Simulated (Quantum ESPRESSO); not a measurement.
# How the atoms sit in YNi₅

YNi₅ (space group P6/mmm, No. 191), a = 4.756 Å and c = 3.850 Å. This is the relaxed structure, by LDA in Quantum ESPRESSO.

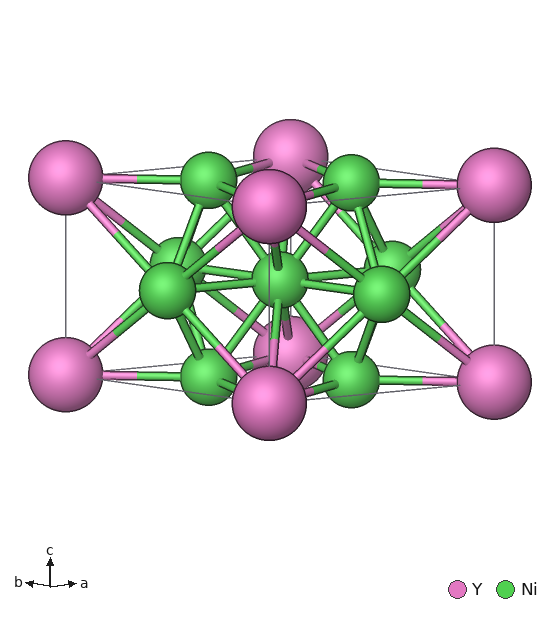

The frame is the conventional cell.

Around each Y lie six Ni, 2.75 Å away. Of the 5 Ni atoms in the cell, 2 have six Ni and three Y neighbours, six at 2.36 Å and three at 2.75 Å. The other 3 have eight Ni and four Y neighbours, eight at 2.36–2.38 Å and four at 3.06 Å, at the corners of a distorted icosahedron.

The conventional cell holds 1 formula unit in 75.4 Å³, which makes a density of 8.42 g/cm³.

Run time: 21 min on 4 MPI ranks of Arm Neoverse V1, shared host (Quantum ESPRESSO's pw.x, cell relaxation, LDA, spin-polarised, YNi5, 6 atoms, k-mesh 9×9×10, cutoff 612.3 eV).

[This study's Quantum ESPRESSO runs used version 7.5.]
